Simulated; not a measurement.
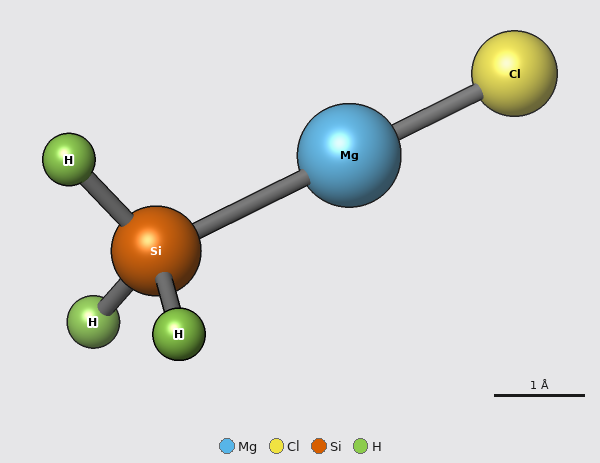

The input geometry (ball-and-stick view, seen at a tilt). Sticks mark near contacts. Bond lengths as drawn: Cl–Mg 2.19 Å, H–Si 1.49 Å and Mg–Si 2.56 Å.

**Run report: MgSiH3Cl, single-point calculation**

System: MgSiH3Cl.
Method: RHF-CCSD(T), frozen core/def2-TZVPP.

The geometry comes from this level: PBE0-D4/def2-TZVP.

**Input**
```yaml
crystal:
  periodic: [false, false, false]
  atoms:
    - {symbol: Mg, position_ang: [-0.171730, -1.182578, -1.080988]}
    - {symbol: Cl, position_ang: [-0.475183, -3.237611, -0.388001]}
    - {symbol: Si, position_ang: [0.182597, 1.217284, -1.889001]}
    - {symbol: H, position_ang: [-0.941667, 1.692863, -2.747565]}
    - {symbol: H, position_ang: [0.293711, 2.181097, -0.754973]}
    - {symbol: H, position_ang: [1.429307, 1.359881, -2.696871]}
basis:
  gaussian: {orbitals: def2-TZVPP}
correlation: {method: ccsd_t}
```

Run on 4 threads of Intel Xeon @ 2.50GHz, 180 GiB of memory available, shared host.

Launched with:
```bash
dft run in.yaml --threads 4 --pin off --events-out ev --progress --plain --max-ram 9574MiB
```

**Log**
```
Functional definition: HF
  name "HF"
  cite "Fock, Z. Phys. 61, 126 (1930) doi:10.1007/BF01340294"
  parent pbe
  exchange = exact_x
  correlation = 0
990 factors; integrals over basis functions are off by at most 9.3e-4 eV
mean field evaluation 1: about -25846.1301 eV, gradient 1.8e1 eV
mean field evaluation 2: about -25846.2001 eV, gradient 1.8e1 eV
mean field evaluation 4: about -25847.7008 eV, gradient 2.0e0 eV
mean field evaluation 8: about -25847.7297 eV, gradient 1.0e-1 eV
mean field evaluation 16: about -25847.4356 eV, gradient 7.9e0 eV
mean field -25847.72979560 eV, -949.8865497679 hartree, gradient 3.2e-6 eV, S^2 0.000000; 0 other end points of the search recorded, 0 dependent functions left out
11 core orbitals not correlated: weight in the atoms' cores, before any rotation towards them, 1.000 or more for the frozen orbitals, at most 0.000 for the correlated occupied ones
reference -25847.72979560 eV, -949.8865497679 hartree; 12, 12 occupied and 135, 135 virtual orbitals, 990 factors
second order -13.97002273 eV of doubles, -0.00000000 eV of singles
cycle   1  -14.95900390 eV  change   -9.9e-1 eV  update   7.3e-2
cycle   2  -15.30972946 eV  change   -3.5e-1 eV  update   2.4e-2
cycle   3  -15.33375414 eV  change   -2.4e-2 eV  update   8.2e-3
cycle   4  -15.32790266 eV  change    5.9e-3 eV  update   2.8e-3
cycle   5  -15.32712555 eV  change    7.8e-4 eV  update   9.2e-4
cycle   6  -15.32711201 eV  change    1.4e-5 eV  update   2.8e-4
cycle   7  -15.32710897 eV  change    3.0e-6 eV  update   7.7e-5
cycle   8  -15.32712626 eV  change   -1.7e-5 eV  update   2.6e-5
perturbative correction -0.42995418 eV, -0.0158005248 hartree
Total energy: -25863.48687605 eV, -950.4656117936 hartree
```

**Key numbers**

```csv
quantity,value
outcome,converged
total energy,−25863.4869 eV
mean-field energy,−25847.7298 eV
CCSD correlation,−15.3271 eV
(T) correction,−0.4300 eV
T1 diagnostic,0.009
SCF solution under orbital rotations,stable
wall time,19 s (CPU time 68 s)
peak memory,1.1 GiB
```
